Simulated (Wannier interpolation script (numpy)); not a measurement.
# Spin Hall conductivity of Au by two programs

Gold (Au), cubic, space group Fm3̄m (No. 225), with a = 4.070 Å. The same cell went through two programs with PBEsol and spin–orbit coupling: the unnamed code with PAW potentials and a cutoff of 420 eV, Quantum ESPRESSO with norm-conserving potentials and 884 eV. Both sets of Wannier functions (6 × 6 × 6 k-points) were summed by one script, so the plot compares the states and their Wannier functions, not the sum. The component σ^z_xy gives the flow along x of spin along z when the field points along y; the unit is (ħ/e) S/cm, and numbers given in ħ/2e are twice as large.

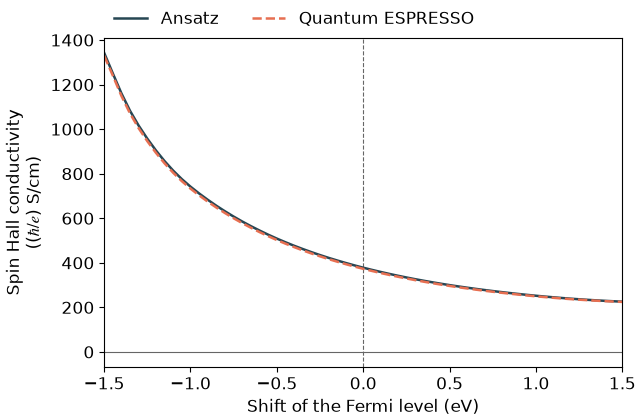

At the Fermi level the spin Hall conductivity σ^z_xy is 378 with the unnamed code and 373 (ħ/e) S/cm with Quantum ESPRESSO. Over the range shown the curves lie at most 12 (ħ/e) S/cm apart, at −1.50 eV, or 1 % of the largest value. Only the intrinsic part is computed, which comes from the bands of the perfect crystal; scattering at impurities adds to it in experiment.

Wall times in the study that this comes from, which may hold more runs than are used here (PBEsol, spin-orbit, Au, 1 atom), on shared hosts:

| program | run | k-mesh | cutoff | hardware | wall time |
| --- | --- | --- | --- | --- | --- |
| Wannier interpolation script | sums over meshes up to 132×132×132 | 6×6×6 | 420 eV | 2 threads of Intel Xeon 6975P-C (Granite Rapids) | 51 s |
| Quantum ESPRESSO's pw.x | SCF | 9×9×9 | 884.4 eV | 2 MPI ranks of Intel Xeon 6975P-C (Granite Rapids) | 11 s |
| Quantum ESPRESSO's pw.x | states at fixed density | 6×6×6 | 884.4 eV | 2 MPI ranks of Intel Xeon 6975P-C (Granite Rapids) | 70 s |
| Wannier interpolation script | sums over meshes up to 132×132×132 | 6×6×6 | 884.4 eV | 2 threads of Intel Xeon 6975P-C (Granite Rapids) | 78 s |

Each time is that of one step. Some steps read the files of earlier runs, which need not all be listed here.
